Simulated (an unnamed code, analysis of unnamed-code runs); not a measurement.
**Charge state +2 of Al_i (7-fold void) in Al2ZnS4 (Fd-3m)**

One charge state (+2) of a self-interstitial in Al2ZnS4 (Fd-3m), run in a cell of 56 host atoms with 1 Al put in.

Main program and level: unnamed code; plane-wave PAW DFT, PBEsol; relaxation and single points of a defect supercell at fixed charge in a uniform background.

## Step 1: The structure

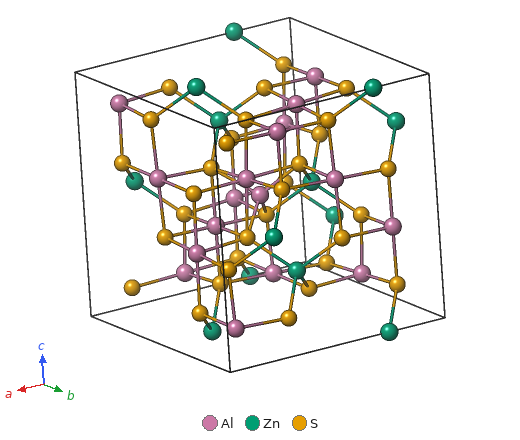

The starting structure, seen from a free direction (aluminium pink, zinc teal, sulfur orange). Some periodic images of atoms are drawn too.

The cell holds 57 atoms: 17 Al, 8 Zn and 32 S. Its edges and angles: a = 9.974 Å, b = 9.974 Å, c = 9.974 Å, α = 90.0°, β = 90.0°, γ = 90.0°. It derives from Al2ZnS4 (space group Fd-3m). Nearest the centre at fractional (0.491, 0.250, 0.250): Al57 at 0.00 Å, S25 at 2.17 Å, S33 at 2.17 Å, S47 at 2.17 Å, S43 at 2.17 Å, Al15 at 2.21 Å, Al11 at 2.21 Å, Zn17 at 2.40 Å. The cell carries charge +2.

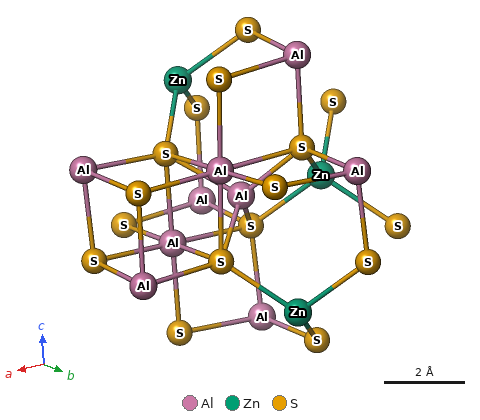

The atoms within 5 Å of the centre.

The host's dielectric constants go in as inputs: 6.54 for the electrons alone, 11.03 with the ions, from a response run on this crystal (DFPT, PBEsol) at that run's own cell.

The cell's shortest repeat is 10.0 Å.

The run is spin-polarised, with the moment locked to 1 μB.

## Step 2: Relaxation, PBEsol

Random displacements of about 0.05 Å break the site symmetry at the start, so that the relaxation can reach a distorted minimum if there is one. Forces are taken at the zone centre alone. The cell holds 2 electrons fewer than the neutral one, with a uniform background that keeps it neutral on the whole. The electron count is odd, so at least one spin is unpaired; this run locks the moment at 1 μB.

The input, qp2_M1.relax_smeared/input.yaml:

```yaml
crystal:
  lattice:
    - [9.97351626, 0.0, 0.0]
    - [0.0, 9.97351626, 0.0]
    - [0.0, 0.0, 9.97351626]
  atoms:
    - { symbol: Al, position: [0.375, 0.375, 0.625] }
    - { symbol: Al, position: [0.375, 0.875, 0.125] }
    - { symbol: Al, position: [0.875, 0.375, 0.125] }
    - { symbol: Al, position: [0.875, 0.875, 0.625] }
    - { symbol: Al, position: [0.375, 0.125, 0.875] }
    - { symbol: Al, position: [0.375, 0.625, 0.375] }
    - { symbol: Al, position: [0.875, 0.125, 0.375] }
    - { symbol: Al, position: [0.875, 0.625, 0.875] }
    - { symbol: Al, position: [0.125, 0.125, 0.625] }
    - { symbol: Al, position: [0.125, 0.625, 0.125] }
    - { symbol: Al, position: [0.625, 0.125, 0.125] }
    - { symbol: Al, position: [0.625, 0.625, 0.625] }
    - { symbol: Al, position: [0.125, 0.375, 0.875] }
    - { symbol: Al, position: [0.125, 0.875, 0.375] }
    - { symbol: Al, position: [0.625, 0.375, 0.375] }
    - { symbol: Al, position: [0.625, 0.875, 0.875] }
    - { symbol: Zn, position: [0.25, 0.25, 0.25] }
    - { symbol: Zn, position: [0.25, 0.75, 0.75] }
    - { symbol: Zn, position: [0.75, 0.25, 0.75] }
    - { symbol: Zn, position: [0.75, 0.75, 0.25] }
    - { symbol: Zn, position: [0.0, 0.0, 0.0] }
    - { symbol: Zn, position: [0.0, 0.5, 0.5] }
    - { symbol: Zn, position: [0.5, 0.0, 0.5] }
    - { symbol: Zn, position: [0.5, 0.5, 0.0] }
    - { symbol: S, position: [0.38407402, 0.11592598, 0.11592598] }
    - { symbol: S, position: [0.38407402, 0.61592598, 0.61592598] }
    - { symbol: S, position: [0.88407402, 0.11592598, 0.61592598] }
    - { symbol: S, position: [0.88407402, 0.61592598, 0.11592598] }
    - { symbol: S, position: [0.36592598, 0.36592598, 0.86592598] }
    - { symbol: S, position: [0.36592598, 0.86592598, 0.36592598] }
    - { symbol: S, position: [0.86592598, 0.36592598, 0.36592598] }
    - { symbol: S, position: [0.86592598, 0.86592598, 0.86592598] }
    - { symbol: S, position: [0.38407402, 0.38407402, 0.38407402] }
    - { symbol: S, position: [0.38407402, 0.88407402, 0.88407402] }
    - { symbol: S, position: [0.88407402, 0.38407402, 0.88407402] }
    - { symbol: S, position: [0.88407402, 0.88407402, 0.38407402] }
    - { symbol: S, position: [0.36592598, 0.13407402, 0.63407402] }
    - { symbol: S, position: [0.36592598, 0.63407402, 0.13407402] }
    - { symbol: S, position: [0.86592598, 0.13407402, 0.13407402] }
    - { symbol: S, position: [0.86592598, 0.63407402, 0.63407402] }
    - { symbol: S, position: [0.13407402, 0.36592598, 0.63407402] }
    - { symbol: S, position: [0.13407402, 0.86592598, 0.13407402] }
    - { symbol: S, position: [0.63407402, 0.36592598, 0.13407402] }
    - { symbol: S, position: [0.63407402, 0.86592598, 0.63407402] }
    - { symbol: S, position: [0.13407402, 0.13407402, 0.86592598] }
    - { symbol: S, position: [0.13407402, 0.63407402, 0.36592598] }
    - { symbol: S, position: [0.63407402, 0.13407402, 0.36592598] }
    - { symbol: S, position: [0.63407402, 0.63407402, 0.86592598] }
    - { symbol: S, position: [0.11592598, 0.38407402, 0.11592598] }
    - { symbol: S, position: [0.11592598, 0.88407402, 0.61592598] }
    - { symbol: S, position: [0.61592598, 0.38407402, 0.61592598] }
    - { symbol: S, position: [0.61592598, 0.88407402, 0.11592598] }
    - { symbol: S, position: [0.11592598, 0.11592598, 0.38407402] }
    - { symbol: S, position: [0.11592598, 0.61592598, 0.88407402] }
    - { symbol: S, position: [0.61592598, 0.11592598, 0.88407402] }
    - { symbol: S, position: [0.61592598, 0.61592598, 0.38407402] }
  supercell: [1, 1, 1]
  defects: [{ interstitial: { symbol: Al, position: [0.490625, 0.25, 0.25] } }]
total_charge: 2
basis:
  ecutwfc: 420
  xc_grid: 2
hamiltonian:
  xc: pbesol
  pseudopotentials: { kind: paw, paw: { folder: soft_1 }, xc_functional: pbe }
kpoints:
  mp_grid: { grid: [1, 1, 1] }
magnetization:
  spin_polarized: true
  initial_magnetization: 1
  spin_locking: { lock_magnetization: hard }
scf:
  occupations: { method: fermi_dirac, width: 0.01 }
  max_iter: 80
output:
  forces: true
  charged_corrections: { epsilon: 6.54, static_epsilon: 11.03 }
relax:
  f_tol: 0.01
  max_steps: 80
  random_displacement: { amplitude: 0.05, seed: 8544 }
checkpoint:
  write: "../qp2_M1.relax_smeared.run"
  compress: false
  write_wavefunctions: true
  write_every: 100000
```

Launch:

```console
dft run input.yaml --threads 4 --pin off --max-ram 7536MiB --backend cpu --events-out ev --progress --plain --runs-dir out
```

Numbers of over 12 decimals in the logs are rounded to 6 here.

What it wrote:

```text
[... repeated set-up lines and file paths are left out, and long positions are rounded to six places ...]
Engine: dft, aarch64-unknown-linux-gnu
Pseudopotentials: kind: paw
Pseudopotential: Al, paw, valence charge 3, recommended cutoff 420 eV (normal), soft_1/Al.paw
Pseudopotential: Zn, paw, valence charge 12, recommended cutoff 420 eV (normal), soft_1/Zn.paw
Pseudopotential: S, paw, valence charge 6, recommended cutoff 420 eV (normal), soft_1/S.paw
Functional definition: PBEsol
  exchange = pbesol_x
  correlation = pbesol_c
Crystal: 57 atoms, lattice volume = 992.076 Å³
Basis set: ecut = 420 eV, 19381 PW (Γ), exchange–correlation on 144×144×144 points (8 copies of the dense FFT grid, shifted against one another)
Bands: 226, of which v1, the nominal top of the filled ones, is band 169 counted from 1 (168 counted from 0)
Symmetry: 1 space group operations
k-points: 1
Non-local potential: Al, projectors of the file, l = 0: 2, l = 1: 2, l = 2: 1
Non-local potential: Zn, projectors of the file, l = 0: 2, l = 1: 2, l = 2: 3, l = 3: 1
Non-local potential: S, projectors of the file, l = 0: 2, l = 1: 2, l = 2: 1
PAW form: soft (Blöchl's): semilocal exchange-correlation on the pseudo side does not see the compensation charge
PAW frozen core: Al, regenerated for the run's functional, and the local potential with it (the file was generated under x = pbe(κ = 0.804, μ = 0.219515), c = pbe(β = 0.066725))
PAW frozen core: Zn, regenerated for the run's functional, and the local potential with it (the file was generated under x = pbe(κ = 0.804, μ = 0.219515), c = pbe(β = 0.066725))
PAW frozen core: S, regenerated for the run's functional, and the local potential with it (the file was generated under x = pbe(κ = 0.804, μ = 0.219515), c = pbe(β = 0.066725))
PAW one-centre angular grid: Al, 110 points (default); XC on 64 Gauss nodes
PAW one-centre angular grid: Zn, 590 points (default); XC on 64 Gauss nodes
PAW one-centre angular grid: S, 110 points (default); XC on 64 Gauss nodes
Initial density: superposition of atomic densities (chi_scale 0.1, normalization cell, long waves kept (reshape's long-wave potential 0.15 eV rms))
Starting moments: Σ|m| = 1 μB on 57 of 57 sites
Initial wavefunctions: pseudopotential atomic-orbital guess
Functional: x = pbesol(κ = 0.804, μ = 0.123457), c = pbesol(β = 0.046)
SCF iter   1: F=—  HF=-63557.403481 eV  |F-HF|=—  |Δ(HF+E_count)|=         —  Δρ=3.17e-2 (↑3.05e-2 ↓3.17e-2)  dr2=2.87e1  dr2_m=2.04e-2  M=1.000 μB ∫|m|=1.004 μB  β_m=0.30  ethr=3.10e-3  ⟨swp⟩=11.0  Hψ=2834  notcnv=0  defer=32
preconditioner: auto → Resta (q_TF=auto, 2.279 Å⁻¹)  ε∞=4.7  [insulator: Δε(μ)=0.098 eV  Ē_g=11.287 eV  σ=0.010 eV  W_gap=0.99  n_scr=202 (ndim 8)  ℏωp=21.6 eV  f_vac=0.000  D(μ)=1.48/eV (n_scr^D=0)  ε∞_Penn≈4.7]
spin=Collinear: Resta preconditioning applied to the charge; magnetization (m = ρ↑ − ρ↓) channel mixes plain (no charge-response kernel on spin).
SCF iter   2: F=—  HF=-63551.170431 eV  |F-HF|=—  |Δ(HF+E_count)|=    6.23e0  Δρ=1.72e-2 (↑1.65e-2 ↓1.72e-2)  dr2=1.01e1  dr2_m=1.07e-2  M=1.000 μB ∫|m|=1.009 μB  β_m=0.46  ethr=3.10e-3  ⟨swp⟩=2.5  Hψ=811  notcnv=0  defer=99
SCF iter   3: F=—  HF=-63548.069152 eV  |F-HF|=—  |Δ(HF+E_count)|=    3.10e0  Δρ=6.04e-3 (↑5.92e-3 ↓6.04e-3)  dr2=1.27e0  dr2_m=1.65e-3  M=1.000 μB ∫|m|=1.056 μB  β_m=0.53  ethr=3.01e-3  ⟨swp⟩=2.0  Hψ=594  notcnv=0  defer=99
SCF iter   4: F=—  HF=-63547.907290 eV  |F-HF|=—  |Δ(HF+E_count)|=   1.62e-1  Δρ=2.84e-3 (↑2.84e-3 ↓2.70e-3)  dr2=1.75e-1  dr2_m=2.72e-4  M=1.000 μB ∫|m|=1.087 μB  β_m=0.77  ethr=3.77e-4  ⟨swp⟩=2.5  Hψ=802  notcnv=0  defer=105
SCF iter   5: F=—  HF=-63547.939433 eV  |F-HF|=—  |Δ(HF+E_count)|=   3.21e-2  Δρ=7.24e-4 (↑7.24e-4 ↓6.38e-4)  dr2=1.29e-2  dr2_m=8.99e-5  M=1.000 μB ∫|m|=1.104 μB  β_m=0.72  ethr=5.18e-5  ⟨swp⟩=3.0  Hψ=634  notcnv=0  defer=105
SCF iter   6: F=—  HF=-63547.939527 eV  |F-HF|=—  |Δ(HF+E_count)|=   9.35e-5  Δρ=4.23e-4 (↑4.23e-4 ↓3.92e-4)  dr2=3.80e-3  dr2_m=1.20e-5  M=1.000 μB ∫|m|=1.106 μB  β_m=0.62  ethr=3.82e-6  ⟨swp⟩=2.0  Hψ=718  notcnv=0  defer=105
SCF iter   7: F=—  HF=-63547.938938 eV  |F-HF|=—  |Δ(HF+E_count)|=   5.88e-4  Δρ=1.60e-4 (↑1.60e-4 ↓1.40e-4)  dr2=7.64e-4  dr2_m=5.37e-6  M=1.000 μB ∫|m|=1.107 μB  β_m=0.81  ethr=1.13e-6  ⟨swp⟩=2.0  Hψ=629  notcnv=0  defer=105
SCF iter   8: F=—  HF=-63547.940165 eV  |F-HF|=—  |Δ(HF+E_count)|=   1.23e-3  Δρ=3.25e-5 (↑3.25e-5 ↓3.07e-5)  dr2=7.18e-5  dr2_m=2.64e-7  M=1.000 μB ∫|m|=1.107 μB  β_m=0.83  ethr=2.27e-7  ⟨swp⟩=2.0  Hψ=625  notcnv=0  defer=105
SCF iter   9: F=—  HF=-63547.940207 eV  |F-HF|=—  |Δ(HF+E_count)|=   4.16e-5  Δρ=2.67e-5 (↑2.67e-5 ↓2.10e-5)  dr2=1.28e-5  dr2_m=1.09e-7  M=1.000 μB ∫|m|=1.107 μB  β_m=0.92  ethr=2.13e-8  ⟨swp⟩=2.0  Hψ=681  notcnv=0  defer=105
SCF iter  10: F=—  HF=-63547.940212 eV  |F-HF|=—  |Δ(HF+E_count)|=   5.00e-6  Δρ=1.14e-5 (↑1.14e-5 ↓1.13e-5)  dr2=2.93e-6  dr2_m=4.01e-9  M=1.000 μB ∫|m|=1.107 μB  β_m=0.74  ethr=7.42e-10  ⟨swp⟩=5.0  Hψ=1497  notcnv=0
SCF iter  11: F=-63547.940210 eV  HF=-63547.940211 eV  |F-HF|=2.77e-7  |Δ(HF+E_count)|=   1.02e-6  Δρ=3.72e-6 (↑3.72e-6 ↓3.63e-6)  dr2=3.32e-7  dr2_m=1.57e-9  M=1.000 μB ∫|m|=1.107 μB  ethr=7.42e-10  ⟨swp⟩=5.0  Hψ=1290  notcnv=0
SCF 1 converged in 11 iterations: F = -63547.940210 eV  dr2 = 3.32e-7
  greatest PAW one-centre occupation: 0.985 electrons in one spin orbital (limit 2), on the Zn atom at site 16 (counted from 0), in its partial waves of l = 2
relax step   1: F+E_penalty+E_count = -63547.94021038 eV  Δ(F+E_penalty+E_count) = +0.000e0 eV  max|allowed force component| = 4.543e0 eV/Å  Δτ_max = 0.0000 Å  (11 SCF iters, dr2 threshold 2.50e-6 eV, accepted)
[... the SCF cycles and remarks between the steps are left out from here to the last step ...]
relax step   2: F+E_penalty+E_count = -63550.99818984 eV  Δ(F+E_penalty+E_count) = -3.058e0 eV  max|allowed force component| = 2.045e0 eV/Å  Δτ_max = 0.1946 Å  (7 SCF iters, dr2 threshold 1.00e-4 eV, accepted)
relax step   3: F+E_penalty+E_count = -63551.97690339 eV  Δ(F+E_penalty+E_count) = -9.787e-1 eV  max|allowed force component| = 6.913e-1 eV/Å  Δτ_max = 0.1758 Å  (6 SCF iters, dr2 threshold 1.00e-4 eV, accepted)
relax step   4: F+E_penalty+E_count = -63552.21042577 eV  Δ(F+E_penalty+E_count) = -2.335e-1 eV  max|allowed force component| = 2.843e-1 eV/Å  Δτ_max = 0.2000 Å  (6 SCF iters, dr2 threshold 5.46e-5 eV, accepted)
relax step   5: F+E_penalty+E_count = -63552.26718383 eV  Δ(F+E_penalty+E_count) = -5.676e-2 eV  max|allowed force component| = 2.360e-1 eV/Å  Δτ_max = 0.1606 Å  (7 SCF iters, dr2 threshold 9.23e-6 eV, accepted)
[...]
relax step  10: F+E_penalty+E_count = -63552.37671815 eV  Δ(F+E_penalty+E_count) = -1.826e-2 eV  max|allowed force component| = 1.132e-1 eV/Å  Δτ_max = 0.1012 Å  (7 SCF iters, dr2 threshold 6.39e-6 eV, accepted)
relax step  11: F+E_penalty+E_count = -63552.38355277 eV  Δ(F+E_penalty+E_count) = -6.835e-3 eV  max|allowed force component| = 6.695e-2 eV/Å  Δτ_max = 0.0268 Å  (6 SCF iters, dr2 threshold 4.14e-6 eV, accepted)
relax step  12: F+E_penalty+E_count = -63552.38121135 eV  Δ(F+E_penalty+E_count) = +2.341e-3 eV  max|allowed force component| = 1.305e-1 eV/Å  Δτ_max = 0.0817 Å  (7 SCF iters, dr2 threshold 1.57e-6 eV, rejected (line search))
relax step  13: F+E_penalty+E_count = -63552.39077182 eV  Δ(F+E_penalty+E_count) = -7.219e-3 eV  max|allowed force component| = 4.007e-2 eV/Å  Δτ_max = 0.0398 Å  (8 SCF iters, accepted)
relax step  14: F+E_penalty+E_count = -63552.39062174 eV  Δ(F+E_penalty+E_count) = +1.501e-4 eV  max|allowed force component| = 3.220e-2 eV/Å  Δτ_max = 0.0287 Å  (7 SCF iters, dr2 threshold 5.62e-7 eV, rejected (line search))
relax step  15: F+E_penalty+E_count = -63552.39168803 eV  Δ(F+E_penalty+E_count) = -9.162e-4 eV  max|allowed force component| = 1.241e-2 eV/Å  Δτ_max = 0.0139 Å  (7 SCF iters, accepted)
relax step  16: F+E_penalty+E_count = -63552.39163528 eV  Δ(F+E_penalty+E_count) = +5.275e-5 eV  max|allowed force component| = 3.305e-2 eV/Å  Δτ_max = 0.0053 Å  (6 SCF iters, rejected (line search))
SCF iter   1: F=—  HF=-63552.391240 eV  |F-HF|=—  |Δ(HF+E_count)|=         —  Δρ=7.86e-5 (↑7.81e-5 ↓7.86e-5)  dr2=1.74e-4  dr2_m=2.72e-6  M=1.000 μB ∫|m|=1.090 μB  β_m=0.30  ethr=5.89e-7  ⟨swp⟩=5.0  Hψ=1155  notcnv=0  defer=106
SCF iter   2: F=—  HF=-63552.391221 eV  |F-HF|=—  |Δ(HF+E_count)|=   1.85e-5  Δρ=5.69e-5 (↑5.64e-5 ↓5.69e-5)  dr2=8.56e-5  dr2_m=1.42e-6  M=1.000 μB ∫|m|=1.090 μB  β_m=0.65  ethr=5.16e-8  ⟨swp⟩=2.0  Hψ=625  notcnv=0  defer=106
SCF iter   3: F=—  HF=-63552.391796 eV  |F-HF|=—  |Δ(HF+E_count)|=   5.75e-4  Δρ=6.87e-6 (↑6.62e-6 ↓6.87e-6)  dr2=1.99e-6  dr2_m=1.60e-8  M=1.000 μB ∫|m|=1.090 μB  β_m=0.74  ethr=2.54e-8  ⟨swp⟩=2.5  Hψ=645  notcnv=0  defer=106
SCF iter   4: F=—  HF=-63552.391796 eV  |F-HF|=—  |Δ(HF+E_count)|=   1.85e-7  Δρ=5.03e-6 (↑5.03e-6 ↓5.03e-6)  dr2=5.88e-7  dr2_m=2.41e-9  M=1.000 μB ∫|m|=1.090 μB  β_m=0.68  ethr=5.91e-10  ⟨swp⟩=3.0  Hψ=683  notcnv=0  defer=106
SCF iter   5: F=—  HF=-63552.391796 eV  |F-HF|=—  |Δ(HF+E_count)|=   1.65e-7  Δρ=1.89e-6 (↑1.87e-6 ↓1.89e-6)  dr2=1.10e-7  dr2_m=2.16e-10  M=1.000 μB ∫|m|=1.090 μB  β_m=0.60  ethr=1.74e-10  ⟨swp⟩=2.0  Hψ=619  notcnv=0  defer=106
SCF iter   6: F=-63552.391796 eV  HF=-63552.391796 eV  |F-HF|=2.28e-9  |Δ(HF+E_count)|=   3.35e-8  Δρ=4.89e-7 (↑4.66e-7 ↓4.89e-7)  dr2=1.25e-8  dr2_m=7.84e-11  M=1.000 μB ∫|m|=1.090 μB  ethr=2.97e-11  ⟨swp⟩=4.0  Hψ=1266  notcnv=0
SCF 17 converged in 6 iterations: F = -63552.391796 eV  dr2 = 1.25e-8
relax step  17: F+E_penalty+E_count = -63552.39179606 eV  Δ(F+E_penalty+E_count) = -1.080e-4 eV  max|allowed force component| = 3.805e-3 eV/Å  Δτ_max = 0.0026 Å  (6 SCF iters, accepted)
NSCF: frozen V_eff on 1 k-points
the band table was solved once a step of the walk had ended and its energy, with any forces and stress, was formed, with the checks that follow a solve (2297 applications of the Hamiltonian). They found nothing against the state; [...]
SCF converged after 6 iterations
Stability checked in part: among states of this total moment the steps that led to this state did not find it unstable. No probe was made; neither looks for a lower state of another moment (fixed_total_moment; see scf.lower_state_search)
Magnetization: 1.0000 μB (169.0000 up, 168.0000 down)
Absolute magnetization: 1.0917 μB (∫|ρ↑−ρ↓|, with the PAW one-centre terms)
Spin contamination: 0.0024 ħ² per cell (⟨S²⟩ above its minimum at these occupations)
Per-site moments (μB) at R_I (Å): [(0.00184089, 0.981595), (0.00242155, 0.973141), (0.00254003, 0.964838), [... 54 left out ...]
Free energy (F): -63552.391796 eV
Harris-Foulkes:  -63552.391796 eV  (|F-HF|=2.28e-9)
Internal energy: -63552.391796 eV  (E = F + TS)
E sigma→0 (E₀):  -63552.391796 eV
Fermi energy:    8.066902 (↑ 8.181381, ↓ 7.356190) eV
--- Per-component energies (eV) ---
  E_band       = 358.252515
  E_kinetic    = 5017.633483
  E_local      = -22199.039962  (includes V_loc(G=0)·N_el)
  E_nonlocal   = 7823.852091
  E_hartree    = 8508.499091
  E_xc         = -4096.716562
  E_vxc        = -3583.307250  (∫ρ·V_xc dr)
  E_paw        = -41591.017968  (= ΣΔE_a)
  E_vpaw       = -3717.885056  (= ΣTr[D̂ρ^β])
  E_aug_tail   = -0.001970  (compensation charges beyond the density's cutoff)
  E_ewald      = -17024.286590
  E_core_change = 8.686591  (= ΣΔE_core)
  E_smearing   = -0.000000  (= −TS)
  E_closure    = -0.000000  (closes the sum)
  E_deformation_potential = 27.263364  (in the stress; not in F)
  Σ components = -63552.391796   (vs F -63552.391796, Δ=0.00e0)
--- Forces (eV/Å), atoms counted from 1 ---
  atom   1  Al     0.00024394    -0.00052128     0.00161963
  atom   2  Al    -0.00132172     0.00135532     0.00169632
  [... 8 atoms left out ...]
  atom  11  Al     0.00066371    -0.00136128     0.00006098
  [... 3 atoms left out ...]
  atom  15  Al    -0.00102536    -0.00155195    -0.00040404
  [... 1 atom left out ...]
  atom  17  Zn    -0.00212583    -0.00041683     0.00156289
  [... 5 atoms left out ...]
  atom  23  Zn     0.00045812     0.00093634    -0.00066695
  atom  24  Zn     0.00084566    -0.00062703     0.00092949
  atom  25  S     -0.00017086    -0.00045686    -0.00136012
  [... 7 atoms left out ...]
  atom  33  S      0.00080890     0.00318292     0.00048169
  [... 9 atoms left out ...]
  atom  43  S     -0.00066618     0.00038709    -0.00141138
  [... 3 atoms left out ...]
  atom  47  S      0.00194916    -0.00183308    -0.00059702
  [... 9 atoms left out ...]
  atom  57  Al     0.00047543     0.00056803    -0.00274687
  max |Σ_I F_I| component: 1.37e-5 eV/Å
--- Charged-cell corrections in eV (Makov–Payne, q = +2.000 e, ε = 11.030) ---
  F (periodic)     = -63552.391796  (uncorrected; the corrections below are reported, never added to it)
  E_corr1          = +0.742785  (monopole, q²α_M/2εL)
  F Makov-Payne    = -63551.649012  (F + E_corr1; no measured alignment; for a localised charge, not one spread in a band: unchecked)
  no potential alignment in this run, which stands beside a crystal: run the host's input off dft write-host-input, and read the two finished runs by dft place-levels (neither reads a slab, a wire or a sheet, whose cell leaves a vacuum)
--- Band table (eV) ---
  k-point 0 ↑: bands = ["-7.6007", "-6.8962", "-6.7898", "-6.7451", [... 218 left out ...] "13.6330", "13.6663", "13.7129", "13.7231"]
  k-point 0 ↓: bands = ["-7.5829", "-6.8726", "-6.7830", "-6.7379", [... 218 left out ...] "13.6647", "13.6822", "13.7311", "13.7448"]
--- Relaxed structure (17 steps of the walk, 13 accepted, 0 SCFs on fresh bases) ---
  F+E_penalty+E_count = -63552.39179606 eV   max|allowed force component| = 3.805e-3 eV/Å
  atoms:
    - { symbol: Al, position: [0.374518, 0.373238, 0.629008] }
    - { symbol: Al, position: [0.371744, 0.870875, 0.126059] }
    [... 8 atoms left out ...]
    - { symbol: Al, position: [0.670601, 0.092430, 0.092614] }
    [... 3 atoms left out ...]
    - { symbol: Al, position: [0.654867, 0.394725, 0.394945] }
    [... 1 atom left out ...]
    - { symbol: Zn, position: [0.213507, 0.252059, 0.252265] }
    [... 5 atoms left out ...]
    - { symbol: Zn, position: [0.495857, -0.003257, 0.509188] }
    - { symbol: Zn, position: [0.495859, 0.508876, -0.002920] }
    - { symbol: S, position: [0.350625, 0.115883, 0.116172] }
    [... 7 atoms left out ...]
    - { symbol: S, position: [0.379642, 0.374609, 0.374945] }
    [... 9 atoms left out ...]
    - { symbol: S, position: [0.635513, 0.387687, 0.142824] }
    [... 3 atoms left out ...]
    - { symbol: S, position: [0.635549, 0.142536, 0.388139] }
    [... 9 atoms left out ...]
    - { symbol: Al, position: [0.499428, 0.232280, 0.232753] }
```

Wall time 2.4 min (4 threads of Arm Neoverse V2, shared host); peak memory 1.6 GiB; 9.2 min of CPU time.

(Continued in part 2 of 2.)

[Logs are printed without paths, hosts, clocks, repeated set-up lines and the standing remarks that a program may print on its own settings, such as how far it seeks lower states.]

[Hosts, paths, dates, database ids (printed as entryN), source tags and the programs' standing remarks are cut or masked in the printed files.]

[A defect's name tells the site on which it was built; relaxed atoms can leave that site.]

[For some hosts the program warned that the k-mesh of the response run may be too coarse for force constants and the static dielectric constant; such warnings are not shown here.]
